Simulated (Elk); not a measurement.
# GdPd3: which magnetic order is lowest, part 2 of 2

Wanted: the moments of GdPd3 and the energy of each order that was tried.

Elk 11.2.3 (patched build); PBE with U = 6.00 eV on Gd f; all-electron APW+lo, Dirac cores, scalar-relativistic bands.

So far. Step 2 (Start 1: ferro +): After 30 cycles the largest moment stands at 7.10 μB.

The database entry behind the starting cell differs from later determinations by our own check (about 0.3 % short), so it need not match the best structure at ambient conditions.

### Step 3. Start 2: antiferro q=(1/2,1/2,1/2) +-

Another pattern of signs weighs the neighbour shells otherwise.

This order needs a doubled cell of 8 atoms. Its mesh is chosen so that both cells sample the same points.

elk.in

```
tasks
  0

xctype
  20

rgkmax
  7.0

nempty
  8

swidth
  0.001837

reducebf
  0.6

epsengy
  1e-05

maxscl
  100

lmaxi
  3

spinpol
  .true.

sppath
  './'

avec
  15.42016517695 0.00000000000 0.00000000000
  7.71008258847 7.71008258847 0.00000000000
  7.71008258847 0.00000000000 7.71008258847

atoms
  2
  'Gd.in'
  2
  0.0000000000 0.0000000000 0.0000000000   0.000000 0.000000 -0.500000
  0.5000000000 0.0000000000 0.0000000000   0.000000 0.000000 0.500000
  'Pd.in'
  6
  0.5000000000 0.5000000000 0.5000000000   0.000000 0.000000 0.000000
  0.0000000000 0.5000000000 0.5000000000   0.000000 0.000000 0.000000
  0.0000000000 0.0000000000 0.5000000000   0.000000 0.000000 0.000000
  0.5000000000 0.0000000000 0.5000000000   0.000000 0.000000 0.000000
  0.0000000000 0.5000000000 0.0000000000   0.000000 0.000000 0.000000
  0.5000000000 0.5000000000 0.0000000000   0.000000 0.000000 0.000000

ngridk
  5 10 10

dft+u
  1 1
  1 3 0.220496 0.000000
```

Command:

```
> OMP_NUM_THREADS=4 elk
```

Numbers of over 12 decimals in the logs are rounded to 6 here.

Output:

```text
Warning(init1): few empty states an atom for a second variation :    8.000000000
 they are its basis, with spin, DFT+U, afieldc (12 by default), in Hartree-Fock and RDMFT; 30 and more for pressures
Warning(linengy): could not find 1 linearisation energies in s.c. loop 10
Warning(gndstate): forces or DFT+U at lmaxo under 8 : 6
  [figures from our tests cut]: type lmaxo 8 and lmaxapw 10

--- INFO.OUT ---
┌─────────────────────────┐
│ Elk code version 11.2.3 │
└─────────────────────────┘

All units are atomic (Hartree, Bohr, etc.)

┌─────────────────────────────────────────────────┐
│ Ground-state run starting from atomic densities │
└─────────────────────────────────────────────────┘

Lattice vectors :
   15.42016518       0.000000000       0.000000000
   7.710082588       7.710082588       0.000000000
   7.710082588       0.000000000       7.710082588

Species : 1 (Gd)
 parameters loaded from : Gd.in
 name : gadolinium
 nuclear charge    :   -64.00000000
 electronic charge :    64.00000000
 atomic mass :    286649.2145
 muffin-tin radius :    2.800000000
 number of radial points in muffin-tin :   1393
 inner part over the whole radius :   0.9992705866E-02
 number on inner part of muffin-tin    :    998
 approximate nuclear radius :   0.9600684756E-04
 number of mesh points to nuclear radius :    511
 atomic positions (lattice), magnetic fields (Cartesian) :
  1 :   0.00000000  0.00000000  0.00000000    0.00000000  0.00000000 -0.50000000
  2 :   0.50000000  0.00000000  0.00000000    0.00000000  0.00000000  0.50000000

Species : 2 (Pd)
 parameters loaded from : Pd.in
 name : palladium
 nuclear charge    :   -46.00000000
 electronic charge :    46.00000000
 atomic mass :    193991.7927
 muffin-tin radius :    2.600000000
 number of radial points in muffin-tin :    993
 inner part over the whole radius :   0.9945321312E-02
 number on inner part of muffin-tin    :    707
 approximate nuclear radius :   0.8586907259E-04
 number of mesh points to nuclear radius :    353
 atomic positions (lattice), magnetic fields (Cartesian) :
  1 :   0.50000000  0.50000000  0.50000000    0.00000000  0.00000000  0.00000000
  2 :   0.00000000  0.50000000  0.50000000    0.00000000  0.00000000  0.00000000
  3 :   0.00000000  0.00000000  0.50000000    0.00000000  0.00000000  0.00000000
  4 :   0.50000000  0.00000000  0.50000000    0.00000000  0.00000000  0.00000000
  5 :   0.00000000  0.50000000  0.00000000    0.00000000  0.00000000  0.00000000
  6 :   0.50000000  0.50000000  0.00000000    0.00000000  0.00000000  0.00000000

Total number of atoms per unit cell :    8
Total muffin-tin volume :    625.6377050
 ratio of muffin-tin to unit cell volume :   0.6825207011

Spin treatment :
 spin-polarised
 global magnetic field (Cartesian) :    0.000000000       0.000000000       0.000000000
 collinear magnetisation in z-direction

Number of Bravais lattice symmetries :   48
Number of crystal symmetries         :   96
Crystal has inversion symmetry
Real symmetric eigensolver will be used

k-point grid :      5    10    10
k-point offset :    0.000000000       0.000000000       0.000000000
k-point set is reduced with full crystal symmetry group
Total number of k-points :       28

Muffin-tin radius times maximum |G+k| :    7.000000000
 using average radius
Maximum |G+k| for APW functions       :    2.641509434
Maximum (1/2)|G+k|²                   :    3.488786045
Maximum |G| for potential and density :    12.00000000
Constant for pseudocharge density :    8
 order of it for each species :   15  15
 order of it for pair densities of each species (exact exchange by exxq0 0: 15) :   11   9
Radial integration step length :    1

G-vector grid sizes :     60    42    42
Number of G-vectors :    26717

Maximum angular momentum used for
 APW functions            :    8
 outer part of muffin-tin :    6
 inner part of muffin-tin :    3

Number of empty states         :     64
Total number of valence states :    274
Total number of core states    :    260

Third-order local-orbitals added for an l without core states : T
Total number of local-orbitals :    176

Exchange-correlation functional :     20     0     0
 Perdew-Burke-Ernzerhof, Phys. Rev. Lett. 77, 3865 (1996)
 gradient requirement :    1
 generalised gradient approximation (GGA)

DFT+U calculation
 fully localised limit (FLL)
 see Phys. Rev. B 52, R5467 (1995)
 species : 1 (Gd), l = 3, U =   0.22049600, J =   0.00000000

Smearing type :    3
 Fermi-Dirac
Smearing width :   0.1837000000E-02
Effective electronic temperature (K) :    580.0787206

Mixing type :    3
 Broyden mixing, J. Phys. A: Math. Gen. 17, L317 (1984)

Kohn-Sham potential initialised from atomic data

┌──────────────────────────────┐
│ Self-consistent loop started │
└──────────────────────────────┘

┌─────────────────┐
│ Loop number : 1 │
└─────────────────┘

Energies :
 Fermi                       :     0.159122
 sum of occupied eigenvalues :     -32015.793568153
 electron kinetic            :      56326.597725835
 core electron kinetic       :      54764.455531086
 Coulomb                     :     -107755.87032273
 Coulomb potential           :     -86067.613389875
 nuclear-nuclear             :     -6137.1701317953
 electron-nuclear            :     -117352.00082792
 Hartree                     :      15733.300636991
 Madelung                    :     -64722.063627791
 xc potential                :     -2274.6783383806
 xc effective B-field        :    -0.99101982158596E-02
 external B-field            :      0.000000
 exchange                    :     -1350.1758758087
 correlation                 :     -22.336223522677
 DFT+U                       :      2.909516
 electron entropic           :    -0.43817889814602E-02
 total energy                :     -52798.879562084
 (external B-field energy excluded from total)

Density of states at Fermi energy :    397.5116713
 (states/Hartree/unit cell)

Estimated indirect band gap :   0.2691939040E-03
 from k-point 26 to k-point 28
Estimated direct band gap   :   0.2681359983E-02
 at k-point 25

Charges :
 core                        :    260.0000000
 valence                     :    144.0000000
 interstitial                :    9.743149706
 muffin-tins (core leakage)
  species : 1 (Gd)
   atom 1                    :    69.87154652     (  0.9999149206E-05)
   atom 2                    :    69.87154652     (  0.9999149206E-05)
  species : 2 (Pd)
   atom 1                    :    42.41895954     ( -0.6894036595E-06)
   atom 2                    :    42.41895954     ( -0.6894036595E-06)
   atom 3                    :    42.41895954     ( -0.6894036595E-06)
   atom 4                    :    42.41895954     ( -0.6894036595E-06)
   atom 5                    :    42.41895954     ( -0.6894036595E-06)
   atom 6                    :    42.41895954     ( -0.6894036595E-06)
 total in muffin-tins        :    394.2568503
 total calculated charge     :    403.9969109
 total charge                :    404.0000000
 error                       :   0.3089051255E-02

Moments :
 interstitial                :   0.1324051980E-19
 muffin-tins
  species : 1 (Gd)
   atom 1                    :   0.6961077849
   atom 2                    :  -0.6961077849
  species : 2 (Pd)
   atom 1                    :   0.6056594224E-20
   atom 2                    :   0.6056594224E-20
   atom 3                    :   0.6056594224E-20
   atom 4                    :   0.6056594224E-20
   atom 5                    :   0.6056594224E-20
   atom 6                    :   0.6056594224E-20
 total in muffin-tins        :   0.3633956534E-19
 total moment                :   0.4958008515E-19

[... earlier loops left out ...]

┌──────────────────┐
│ Loop number : 32 │
└──────────────────┘

Energies :
 Fermi                       :     0.291332
 sum of occupied eigenvalues :     -31982.703127929
 electron kinetic            :      56224.477827671
 core electron kinetic       :      54767.218509113
 Coulomb                     :     -107703.31225870
 Coulomb potential           :     -86423.645823457
 nuclear-nuclear             :     -6137.1701317953
 electron-nuclear            :     -116901.81383603
 Hartree                     :      15335.671709127
 Madelung                    :     -64491.489346972
 xc potential                :     -1782.1648481707
 xc effective B-field        :     -1.370284
 external B-field            :      0.000000
 exchange                    :     -1344.1599594901
 correlation                 :     -22.103658210117
 DFT+U                       :      1.543997
 electron entropic           :    -0.90693942963239E-03
 total energy                :     -52843.554958209
 (external B-field energy excluded from total)

Density of states at Fermi energy :    78.79231454
 (states/Hartree/unit cell)

Estimated indirect band gap :   0.1724971725E-02
 from k-point 16 to k-point 14
Estimated direct band gap   :   0.3125751644E-02
 at k-point 13

Charges :
 core                        :    260.0000000
 valence                     :    144.0000000
 interstitial                :    8.108574977
 muffin-tins (core leakage)
  species : 1 (Gd)
   atom 1                    :    62.33995827     (  0.1003172744E-04)
   atom 2                    :    62.33995827     (  0.1003172744E-04)
  species : 2 (Pd)
   atom 1                    :    45.20191808     ( -0.6896910527E-06)
   atom 2                    :    45.20191808     ( -0.6896910527E-06)
   atom 3                    :    45.20191808     ( -0.6896910527E-06)
   atom 4                    :    45.20191808     ( -0.6896910527E-06)
   atom 5                    :    45.20191808     ( -0.6896910527E-06)
   atom 6                    :    45.20191808     ( -0.6896910527E-06)
 total in muffin-tins        :    395.8914250
 total calculated charge     :    403.9954880
 total charge                :    404.0000000
 error                       :   0.4511985266E-02

Moments :
 interstitial                :   0.1532236579E-17
 muffin-tins
  species : 1 (Gd)
   atom 1                    :   -7.090522715
   atom 2                    :    7.090522715
  species : 2 (Pd)
   atom 1                    :   0.4231711625E-20
   atom 2                    :   0.4231711625E-20
   atom 3                    :   0.4231711625E-20
   atom 4                    :   0.4231711625E-20
   atom 5                    :   0.4231711625E-20
   atom 6                    :   0.4231711625E-20
 total in muffin-tins        :   0.2539026975E-19
 total moment                :   0.1557626849E-17

┌──────────────────────────────┐
│ Self-consistent loop stopped │
└──────────────────────────────┘

Warning : forces or DFT+U at lmaxo under 8 : 6

Wrote STATE.OUT
```

Run time: 23 min. Hardware: 4 threads of Arm Neoverse V2, shared host; peak memory 0.97 GiB.

Spin moment in the muffin-tin sphere by atom:

| atom | spin moment in the muffin-tin sphere (μB) |
| --- | --- |
| Gd1 | -7.09 |
| Gd2 | 7.09 |
| Pd3 | 0.00 |
| Pd4 | 0.00 |
| Pd5 | 0.00 |
| Pd6 | 0.00 |
| Pd7 | 0.00 |
| Pd8 | 0.00 |

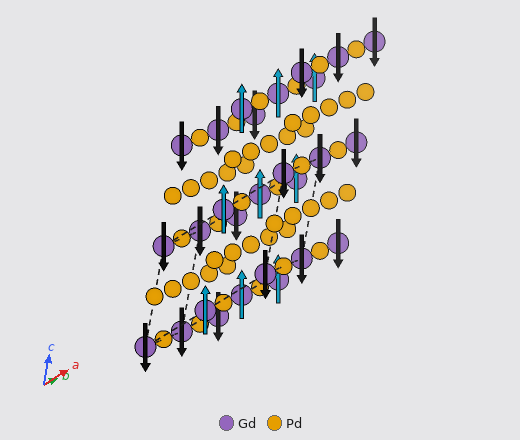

Spin moment in the muffin-tin sphere as arrows, the longest 7.09 μB. Up and down stand for the sign. Arrows give size and sign along the axis of quantisation, drawn up and down the page. The two directions have two colours. 1×2×2 cells are drawn. Some periodic images of atoms are drawn too.

This step gave:

- density of states at the Fermi level: 2.896 states/eV/cell
- moment between the spheres: 0 μB
- magnetization: 0 μB
- final state: antiferromagnetic

The seeded moments ended reversed as a whole, which leaves the pattern as it was.

It lies 3.99 meV a seeded atom over the first start, and its largest moment is 7.09 μB against 7.10 μB.

### Step 4. Run 3 (no spin polarisation)

This run holds no moments, which gives a state to set the others against.

elk.in

```
tasks
  0

xctype
  20

rgkmax
  7.0

nempty
  8

swidth
  0.001837

epsengy
  1e-05

maxscl
  100

lmaxi
  3

sppath
  './'

avec
  7.71008258847 0.00000000000 0.00000000000
  0.00000000000 7.71008258847 0.00000000000
  0.00000000000 0.00000000000 7.71008258847

atoms
  2
  'Gd.in'
  1
  0.0000000000 0.0000000000 0.0000000000   0.000000 0.000000 0.000000
  'Pd.in'
  3
  0.0000000000 0.5000000000 0.5000000000   0.000000 0.000000 0.000000
  0.5000000000 0.0000000000 0.5000000000   0.000000 0.000000 0.000000
  0.5000000000 0.5000000000 0.0000000000   0.000000 0.000000 0.000000

ngridk
  10 10 10

dft+u
  1 1
  1 3 0.220496 0.000000
```

Command:

```
> OMP_NUM_THREADS=4 elk
```

Output:

```text
Warning(init1): few empty states an atom for a second variation :    8.000000000
 they are its basis, with spin, DFT+U, afieldc (12 by default), in Hartree-Fock and RDMFT; 30 and more for pressures
Warning(gndstate): failed to reach self-consistency after 100 loops
Warning(gndstate): forces or DFT+U at lmaxo under 8 : 6
  [figures from our tests cut]: type lmaxo 8 and lmaxapw 10

--- INFO.OUT ---
┌─────────────────────────┐
│ Elk code version 11.2.3 │
└─────────────────────────┘

All units are atomic (Hartree, Bohr, etc.)

[...]
species : 1 (Gd)
   atom 1                    :    65.34845892     (  0.8630961418E-05)
  species : 2 (Pd)
   atom 1                    :    44.39154449     ( -0.6897580569E-06)
   atom 2                    :    44.39154449     ( -0.6897580569E-06)
   atom 3                    :    44.39154449     ( -0.6897580569E-06)
 total in muffin-tins        :    198.5230924
 total calculated charge     :    201.9980574
 total charge                :    202.0000000
[...]
┌──────────────────────────────┐
│ Self-consistent loop stopped │
└──────────────────────────────┘

Warning : forces or DFT+U at lmaxo under 8 : 6

Wrote STATE.OUT

[key lines of the parts left out:]
total energy                :     -26429.879249128
```

It took 7.5 min on 4 threads; peak memory 0.37 GiB.

No converged result was reached; the numbers in the log don't describe the system.

The energy still jumps by eV from cycle to cycle: the cycles are not settling, and other mixing or another start is needed.

After 100 loops the RMS change of the potential stands at 3e+00 Ha, and it does not fall steadily.

### Step 5. Ranking

These are free energies at a smearing of 0.05 eV, so its entropy term is in the differences. They are divided by the number of seeded atoms, so that cells of unlike size compare. Wavevectors q in the names are fractions of the reciprocal vectors of the first run's cell.

Orders:

| start | final state | typed order kept | energy over the lowest (meV a seeded atom) | largest sphere moment (μB) | net moment (μB a primitive cell) | DOS at the Fermi level (states/eV a primitive cell) | mesh matched | CPU time (s) |
| --- | --- | --- | --- | --- | --- | --- | --- | --- |
| ferro + | ferromagnetic | yes | 0 | 7.097 | 7.116 | 1.048 | yes | 1956 |
| antiferro q=(1/2,1/2,1/2) +- | antiferromagnetic | yes | 3.99 | 7.091 | 0 | 1.448 | yes | 4892 |

### Step 6. Results

```yaml
lowest_state_found: ferromagnetic (typed ferro +)
largest_site_moment: 7.10 μB
next_state: antiferromagnetic, 3.99 meV a seeded atom higher
```

What this shows: The lowest state found is ferromagnetic, reached from the start ferro +, with moments up to 7.10 μB. The two lowest states lie so close that the mesh, the functional or spin–orbit coupling could swap them. 1 start gave no converged result and is missing from the ranking; the run without spin is the one. Only 3 starts are shown; other collinear patterns, canted and longer-period orders are not. The f shell is half filled, so the spin-only picture is fair.

[Logs and program files are shortened in this print: banners, set-up blocks, solver, clock and traceback lines can be left out without a mark of their own.]

[Logs are printed without paths, hosts, clocks, repeated set-up lines and the standing remarks that a program may print on its own settings, such as how far it seeks lower states.]

[Hosts, paths, dates, database ids (printed as entryN), source tags and the programs' standing remarks are cut or masked in the printed files.]

[Where a cell is said to come from a database of computed structures, the database is the Materials Project.]
